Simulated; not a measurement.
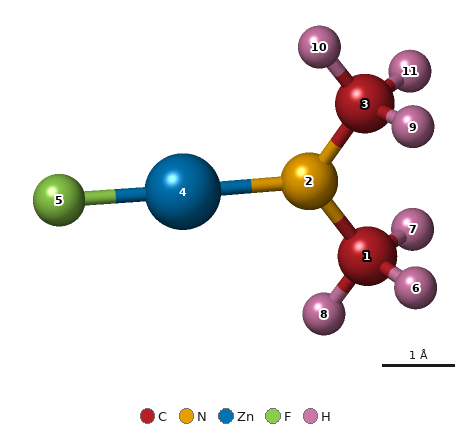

*The input geometry (ball-and-stick view, seen at a tilt; atoms are numbered from 1 in the order of the input). Sticks mark near contacts.*

Bond lengths as drawn: C–H 1.09 to 1.10 Å, C–N 1.44 Å, F–Zn 1.75 Å and N–Zn 1.79 Å.

**Run report: C2H6FNZn, molecular dynamics (part 1 of 2)**

- system: C2H6FNZn, SMILES C[N](C)[Zn][F]
- method: RKS PBE-d4/6-31G*

The geometry comes from this level: PBE0-D4/def2-TZVP. Figures and captions count atoms from 1; the log counts them from 0 in places.

## Input
```yaml
crystal:
  periodic: [false, false, false]
  atoms:
    - {symbol: C, position_ang: [-1.136718, -0.536641, 0.425656]}
    - {symbol: N, position_ang: [-0.018868, 0.152386, -0.161788]}
    - {symbol: C, position_ang: [1.237117, -0.496565, 0.104289]}
    - {symbol: Zn, position_ang: [-0.149959, 1.767621, -0.928625]}
    - {symbol: F, position_ang: [-0.282931, 3.318568, -1.717297]}
    - {symbol: H, position_ang: [-1.054978, -0.604929, 1.522511]}
    - {symbol: H, position_ang: [-1.214864, -1.566846, 0.044485]}
    - {symbol: H, position_ang: [-2.081417, -0.036338, 0.199513]}
    - {symbol: H, position_ang: [1.452182, -0.562603, 1.183096]}
    - {symbol: H, position_ang: [2.070598, 0.033761, -0.362578]}
    - {symbol: H, position_ang: [1.245238, -1.525313, -0.288562]}
basis:
  gaussian: {orbitals: "6-31G*"}
hamiltonian: {xc: {name: PBE}, dispersion: d4}
md: {timestep: 1 fs, n_steps: 50, ensemble: nvt_nose_hoover, temperature: 1500, initial_velocities: maxwell_boltzmann, seed: 88}
```

Hardware: 4 threads of Arm Neoverse V1, 23 GiB of memory available, shared host.

Launched with:
```bash
dft run in.yaml --threads 4 --pin off --events-out ev --progress --plain --max-ram 11315MiB
```

## Log
```
Functional definition: PBE
  name "PBE"
  cite "Perdew, Burke & Ernzerhof, Phys. Rev. Lett. 77, 3865 (1996) doi:10.1103/PhysRevLett.77.3865"
  parent pbe
  parameter kappa = 0.804
  parameter beta = 0.06672455060314922
  exchange = pbe_x(kappa = kappa, mu = beta*pi^2/3)
  correlation = pbe_c(beta = beta)
1292 factors; their error is unknown
mean field evaluation 1: about -54759.0227 eV, gradient 9.6e1 eV
mean field evaluation 2: about -54671.5750 eV, gradient 2.1e2 eV
mean field evaluation 4: about -54774.4869 eV, gradient 2.5e1 eV
mean field evaluation 8: about -54775.5246 eV, gradient 2.2e-1 eV
mean field evaluation 16: about -54775.4555 eV, gradient 2.8e-3 eV
mean field -54775.45548581 eV, -2012.9608609662 hartree, gradient 2.5e-5 eV, S^2 0.000000; 0 other end points of the search recorded, 0 dependent functions left out
the calculation of the forces begins
reference -54775.45553229 eV, -2012.9608626746 hartree; 32, 32 occupied and 76, 76 virtual orbitals, 1292 factors
md step     0: t =     0.00 fs  T =  1500.0 K  F+E_penalty+E_count = -54775.65272603 eV  E_kin = 1.745010 eV  conserved = -54773.90771604 eV  (30 SCF iters)
these checks for a lower state are left out or cut short: starts, cluster_reference, orbital_swaps, neighbouring_geometries, increment
1292 factors; their error is unknown
mean field -54775.14363372 eV, -2012.9494006134 hartree, gradient 1.6e-5 eV, S^2 0.000000; 0 other end points of the search recorded, 0 dependent functions left out
the calculation of the forces begins
reference -54775.14368016 eV, -2012.9494023200 hartree; 32, 32 occupied and 76, 76 virtual orbitals, 1292 factors
md step     1: t =     1.00 fs  T =  1252.1 K  F+E_penalty+E_count = -54775.34062768 eV  E_kin = 1.456662 eV  conserved = -54773.88397182 eV  (31 SCF iters, 5 dispersion substeps)
[... from here on the SCF iterations and repeated set-up lines of each step are left out, up to the last step ...]
md step     2: t =     2.00 fs  T =   837.8 K  F+E_penalty+E_count = -54774.80605268 eV  E_kin = 0.974601 eV  conserved = -54773.83150238 eV  (30 SCF iters, 5 dispersion substeps)
md step     3: t =     3.00 fs  T =   766.2 K  F+E_penalty+E_count = -54774.74406405 eV  E_kin = 0.891388 eV  conserved = -54773.85284068 eV  (32 SCF iters, 5 dispersion substeps)
md step     4: t =     4.00 fs  T =   892.3 K  F+E_penalty+E_count = -54774.91687568 eV  E_kin = 1.038065 eV  conserved = -54773.87918615 eV  (31 SCF iters, 5 dispersion substeps)
md step     5: t =     5.00 fs  T =   888.9 K  F+E_penalty+E_count = -54774.90384889 eV  E_kin = 1.034057 eV  conserved = -54773.87047880 eV  (30 SCF iters, 5 dispersion substeps)
md step     6: t =     6.00 fs  T =   765.6 K  F+E_penalty+E_count = -54774.75261637 eV  E_kin = 0.890687 eV  conserved = -54773.86298449 eV  (31 SCF iters, 5 dispersion substeps)
md step     7: t =     7.00 fs  T =   602.0 K  F+E_penalty+E_count = -54774.56334212 eV  E_kin = 0.700389 eV  conserved = -54773.86438985 eV  (30 SCF iters, 5 dispersion substeps)
md step     8: t =     8.00 fs  T =   426.1 K  F+E_penalty+E_count = -54774.35090813 eV  E_kin = 0.495710 eV  conserved = -54773.85699176 eV  (31 SCF iters, 5 dispersion substeps)
md step     9: t =     9.00 fs  T =   372.0 K  F+E_penalty+E_count = -54774.26751213 eV  E_kin = 0.432786 eV  conserved = -54773.83686467 eV  (32 SCF iters, 5 dispersion substeps)
md step    10: t =    10.00 fs  T =   626.8 K  F+E_penalty+E_count = -54774.57860055 eV  E_kin = 0.729203 eV  conserved = -54773.85205835 eV  (32 SCF iters, 5 dispersion substeps)
md step    11: t =    11.00 fs  T =  1001.7 K  F+E_penalty+E_count = -54775.05649900 eV  E_kin = 1.165370 eV  conserved = -54773.89474807 eV  (31 SCF iters, 5 dispersion substeps)
md step    12: t =    12.00 fs  T =  1044.4 K  F+E_penalty+E_count = -54775.11267753 eV  E_kin = 1.214972 eV  conserved = -54773.90260971 eV  (30 SCF iters, 5 dispersion substeps)
md step    13: t =    13.00 fs  T =   724.8 K  F+E_penalty+E_count = -54774.68971341 eV  E_kin = 0.843162 eV  conserved = -54773.85263220 eV  (31 SCF iters, 5 dispersion substeps)
md step    14: t =    14.00 fs  T =   570.1 K  F+E_penalty+E_count = -54774.49328331 eV  E_kin = 0.663169 eV  conserved = -54773.83713460 eV  (31 SCF iters, 5 dispersion substeps)
md step    15: t =    15.00 fs  T =   760.7 K  F+E_penalty+E_count = -54774.75028094 eV  E_kin = 0.884995 eV  conserved = -54773.87336864 eV  (32 SCF iters, 5 dispersion substeps)
md step    16: t =    16.00 fs  T =   939.2 K  F+E_penalty+E_count = -54774.96153332 eV  E_kin = 1.092632 eV  conserved = -54773.87844081 eV  (31 SCF iters, 5 dispersion substeps)
md step    17: t =    17.00 fs  T =   950.8 K  F+E_penalty+E_count = -54774.96273571 eV  E_kin = 1.106072 eV  conserved = -54773.86790797 eV  (31 SCF iters, 5 dispersion substeps)
md step    18: t =    18.00 fs  T =   867.5 K  F+E_penalty+E_count = -54774.86149884 eV  E_kin = 1.009160 eV  conserved = -54773.86530316 eV  (31 SCF iters, 5 dispersion substeps)
md step    19: t =    19.00 fs  T =   733.7 K  F+E_penalty+E_count = -54774.70448988 eV  E_kin = 0.853565 eV  conserved = -54773.86548581 eV  (50 SCF iters, 5 dispersion substeps)
md step    20: t =    20.00 fs  T =   596.6 K  F+E_penalty+E_count = -54774.52966628 eV  E_kin = 0.694058 eV  conserved = -54773.85157627 eV  (32 SCF iters, 5 dispersion substeps)
md step    21: t =    21.00 fs  T =   635.9 K  F+E_penalty+E_count = -54774.56259651 eV  E_kin = 0.739780 eV  conserved = -54773.84017720 eV  (33 SCF iters, 5 dispersion substeps)
md step    22: t =    22.00 fs  T =   927.9 K  F+E_penalty+E_count = -54774.93327252 eV  E_kin = 1.079411 eV  conserved = -54773.87309731 eV  (32 SCF iters, 5 dispersion substeps)
md step    23: t =    23.00 fs  T =  1118.8 K  F+E_penalty+E_count = -54775.18658251 eV  E_kin = 1.301581 eV  conserved = -54773.90678567 eV  (31 SCF iters, 5 dispersion substeps)
md step    24: t =    24.00 fs  T =   892.6 K  F+E_penalty+E_count = -54774.89048984 eV  E_kin = 1.038380 eV  conserved = -54773.87646865 eV  (31 SCF iters, 5 dispersion substeps)
md step    25: t =    25.00 fs  T =   610.3 K  F+E_penalty+E_count = -54774.51322986 eV  E_kin = 0.709943 eV  conserved = -54773.82964124 eV  (32 SCF iters, 5 dispersion substeps)
md step    26: t =    26.00 fs  T =   705.7 K  F+E_penalty+E_count = -54774.65705134 eV  E_kin = 0.820972 eV  conserved = -54773.86427743 eV  (32 SCF iters, 5 dispersion substeps)
md step    27: t =    27.00 fs  T =   897.7 K  F+E_penalty+E_count = -54774.89634735 eV  E_kin = 1.044377 eV  conserved = -54773.88251719 eV  (32 SCF iters, 5 dispersion substeps)
md step    28: t =    28.00 fs  T =   902.1 K  F+E_penalty+E_count = -54774.88543802 eV  E_kin = 1.049485 eV  conserved = -54773.86922785 eV  (32 SCF iters, 5 dispersion substeps)
md step    29: t =    29.00 fs  T =   792.5 K  F+E_penalty+E_count = -54774.74489158 eV  E_kin = 0.921978 eV  conserved = -54773.85884210 eV  (31 SCF iters, 5 dispersion substeps)
md step    30: t =    30.00 fs  T =   687.1 K  F+E_penalty+E_count = -54774.61903023 eV  E_kin = 0.799317 eV  conserved = -54773.85804630 eV  (31 SCF iters, 5 dispersion substeps)
md step    31: t =    31.00 fs  T =   617.5 K  F+E_penalty+E_count = -54774.53653327 eV  E_kin = 0.718374 eV  conserved = -54773.85869830 eV  (32 SCF iters, 5 dispersion substeps)
md step    32: t =    32.00 fs  T =   605.6 K  F+E_penalty+E_count = -54774.51451852 eV  E_kin = 0.704553 eV  conserved = -54773.85266341 eV  (32 SCF iters, 5 dispersion substeps)
md step    33: t =    33.00 fs  T =   727.4 K  F+E_penalty+E_count = -54774.65403132 eV  E_kin = 0.846208 eV  conserved = -54773.85297335 eV  (32 SCF iters, 5 dispersion substeps)
md step    34: t =    34.00 fs  T =   933.6 K  F+E_penalty+E_count = -54774.92215808 eV  E_kin = 1.086057 eV  conserved = -54773.88441180 eV  (32 SCF iters, 5 dispersion substeps)
md step    35: t =    35.00 fs  T =   918.3 K  F+E_penalty+E_count = -54774.91000410 eV  E_kin = 1.068335 eV  conserved = -54773.89359686 eV  (31 SCF iters, 5 dispersion substeps)
md step    36: t =    36.00 fs  T =   649.5 K  F+E_penalty+E_count = -54774.54960891 eV  E_kin = 0.755570 eV  conserved = -54773.84910885 eV  (30 SCF iters, 5 dispersion substeps)
md step    37: t =    37.00 fs  T =   538.7 K  F+E_penalty+E_count = -54774.41693417 eV  E_kin = 0.626641 eV  conserved = -54773.84782763 eV  (31 SCF iters, 5 dispersion substeps)
md step    38: t =    38.00 fs  T =   648.7 K  F+E_penalty+E_count = -54774.56523566 eV  E_kin = 0.754650 eV  conserved = -54773.87068024 eV  (31 SCF iters, 5 dispersion substeps)
md step    39: t =    39.00 fs  T =   722.0 K  F+E_penalty+E_count = -54774.64696304 eV  E_kin = 0.839988 eV  conserved = -54773.87012359 eV  (31 SCF iters, 5 dispersion substeps)
md step    40: t =    40.00 fs  T =   693.1 K  F+E_penalty+E_count = -54774.60032064 eV  E_kin = 0.806306 eV  conserved = -54773.86041026 eV  (31 SCF iters, 5 dispersion substeps)
md step    41: t =    41.00 fs  T =   643.1 K  F+E_penalty+E_count = -54774.53499090 eV  E_kin = 0.748097 eV  conserved = -54773.85644846 eV  (31 SCF iters, 5 dispersion substeps)
md step    42: t =    42.00 fs  T =   627.7 K  F+E_penalty+E_count = -54774.51394818 eV  E_kin = 0.730175 eV  conserved = -54773.85642386 eV  (31 SCF iters, 5 dispersion substeps)
md step    43: t =    43.00 fs  T =   668.3 K  F+E_penalty+E_count = -54774.55565293 eV  E_kin = 0.777406 eV  conserved = -54773.85415275 eV  (32 SCF iters, 5 dispersion substeps)
md step    44: t =    44.00 fs  T =   811.3 K  F+E_penalty+E_count = -54774.71459553 eV  E_kin = 0.943829 eV  conserved = -54773.85049505 eV  (32 SCF iters, 5 dispersion substeps)
md step    45: t =    45.00 fs  T =  1067.9 K  F+E_penalty+E_count = -54775.02821789 eV  E_kin = 1.242289 eV  conserved = -54773.87062388 eV  (32 SCF iters, 5 dispersion substeps)
md step    46: t =    46.00 fs  T =  1207.8 K  F+E_penalty+E_count = -54775.21132594 eV  E_kin = 1.405104 eV  conserved = -54773.89702502 eV  (31 SCF iters, 5 dispersion substeps)
md step    47: t =    47.00 fs  T =  1029.5 K  F+E_penalty+E_count = -54774.96556921 eV  E_kin = 1.197697 eV  conserved = -54773.86475324 eV  (31 SCF iters, 5 dispersion substeps)
md step    48: t =    48.00 fs  T =   853.0 K  F+E_penalty+E_count = -54774.73020762 eV  E_kin = 0.992336 eV  conserved = -54773.83994754 eV  (32 SCF iters, 5 dispersion substeps)
md step    49: t =    49.00 fs  T =   921.1 K  F+E_penalty+E_count = -54774.83110884 eV  E_kin = 1.071523 eV  conserved = -54773.86665804 eV  (32 SCF iters, 5 dispersion substeps)
these checks for a lower state are left out or cut short: starts, cluster_reference, orbital_swaps, neighbouring_geometries, increment
1292 factors; their error is unknown
mean field -54774.71744940 eV, -2012.9337386283 hartree, gradient 1.8e-5 eV, S^2 0.000000; 0 other end points of the search recorded, 0 dependent functions left out
the calculation of the forces begins
reference -54774.71749588 eV, -2012.9337403365 hartree; 32, 32 occupied and 76, 76 virtual orbitals, 1292 factors
1292 factors; their error is unknown
mean field evaluation 416: about -54774.7174 eV, gradient 7.5e-2 eV
mean field -54774.71744940 eV, -2012.9337386283 hartree, gradient 1.6e-5 eV, S^2 0.000000; 1 other end points of the search recorded, 0 dependent functions left out
the calculation of the forces begins
reference -54774.71749588 eV, -2012.9337403365 hartree; 32, 32 occupied and 76, 76 virtual orbitals, 1292 factors
md step    50: t =    50.00 fs  T =   989.8 K  F+E_penalty+E_count = -54774.91322343 eV  E_kin = 1.151514 eV  conserved = -54773.87426396 eV  (52 SCF iters, 5 dispersion substeps)
```

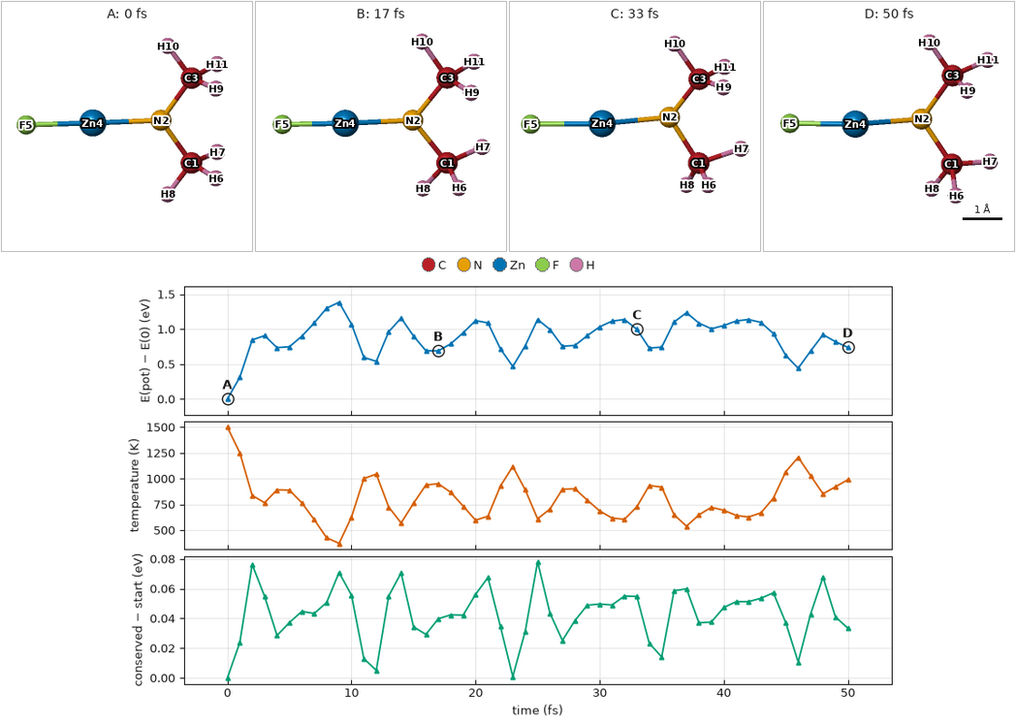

*Frames of the molecular dynamics (ball-and-stick, seen at a tilt) above the curves, on which the letters mark them.*

The trajectory kept here has 51 frames over 50 fs. The temperature starts at 1500 K, ranges from 372 to 1500 K and averages 787 K over the second half. The potential energy ends 0.740 eV above its first value. The conserved quantity stays within 0.078 eV. After an unweighted best fit of the last frame on the first, the root-mean-square displacement is 0.31 Å, and H6 has moved furthest (0.56 Å).

```
Total energy: -54774.91326991 eV, -2012.9409348995 hartree
Atom 0 at    -1.164638    -0.505834     0.406587 Å, force    -2.745715     3.263981     1.536786 eV/Å
Atom 1 at    -0.091377     0.064450    -0.364565 Å, force     2.356802    -1.160155     0.085919 eV/Å
Atom 2 at     1.293908    -0.496177     0.032953 Å, force    -0.292006     0.376285     1.457333 eV/Å
Atom 3 at    -0.131505     1.803085    -0.848632 Å, force    -0.132382    -0.709118    -0.045924 eV/Å
Atom 4 at    -0.306989     3.212178    -1.803060 Å, force     0.045615     0.246519    -0.002707 eV/Å
Atom 5 at    -1.424425     0.021158     1.513303 Å, force     0.866035    -1.037286    -2.093376 eV/Å
Atom 6 at    -1.184828    -1.544123     0.631437 Å, force     0.807301    -1.563956    -0.055282 eV/Å
Atom 7 at    -2.149988    -0.333810    -0.155810 Å, force     0.917525    -0.092084     0.445721 eV/Å
Atom 8 at     1.465115    -0.252193     1.146726 Å, force    -0.265690    -0.754122    -0.853430 eV/Å
Atom 9 at     2.184611     0.050624    -0.397014 Å, force    -0.974249    -0.355727    -0.506254 eV/Å
Atom 10 at     1.446309    -1.648758    -0.117195 Å, force    -0.583236     1.785664     0.031213 eV/Å
Dipole moment:     0.133937    -0.280087     0.342924 e Å
```

## Trajectory as extended XYZ (Å, eV, eV/Å), 19 of the 51 frames kept, from step=0 to step=50
```
11
Properties=species:S:1:pos:R:3:forces:R:3 step=0 time_fs=0.0 energy=-54775.65273 temperature=1500.0
C    -1.1367   -0.5366    0.4257    0.0027   0.0402   0.0080
N    -0.0189    0.1524   -0.1618   -0.0836   0.7698  -0.5212
C     1.2371   -0.4966    0.1043   -0.0017   0.0401   0.0086
Zn   -0.1500    1.7676   -0.9286   -0.0111   0.2213  -0.0546
F    -0.2829    3.3186   -1.7173    0.0549  -0.6860   0.3202
H    -1.0550   -0.6049    1.5225    0.0095  -0.0380   0.3950
H    -1.2149   -1.5668    0.0445   -0.0358  -0.3640  -0.1258
H    -2.0814   -0.0363    0.1995   -0.2979   0.2035  -0.1033
H     1.4522   -0.5626    1.1831    0.0971  -0.0365   0.3831
H     2.0706    0.0338   -0.3626    0.2528   0.2128  -0.1778
H     1.2452   -1.5253   -0.2886    0.0132  -0.3632  -0.1324
11
Properties=species:S:1:pos:R:3:forces:R:3 step=3 time_fs=3.0 energy=-54774.74406 temperature=766.2
C    -1.1526   -0.5268    0.4183    1.2342   1.0411   3.5504
N    -0.0061    0.1382   -0.1834   -1.2440   1.4412   0.1813
C     1.2393   -0.4875    0.1151   -2.7925  -4.8737   2.0323
Zn   -0.1500    1.7840   -0.9315    0.1630  -1.2490   0.8270
F    -0.2821    3.2820   -1.7068   -0.0678   0.5698  -0.3580
H    -1.0532   -0.6549    1.6583   -0.2934   0.7488  -2.4252
H    -1.1288   -1.5227    0.1485    0.1258  -2.9954  -1.0052
H    -2.1685   -0.2168    0.1929   -0.1946   0.9495  -0.2663
H     1.5695   -0.6567    1.2395   -0.9653   0.4282  -1.3666
H     1.9986   -0.0188   -0.3265    3.5403   2.2086  -2.1820
H     1.1725   -1.5978   -0.3629    0.4944   1.7309   1.0122
```

The run behind this (11 atoms in its input) needed 77 s of wall time on 4 threads of Arm Neoverse V1. The machine was shared, and the program was a development build.
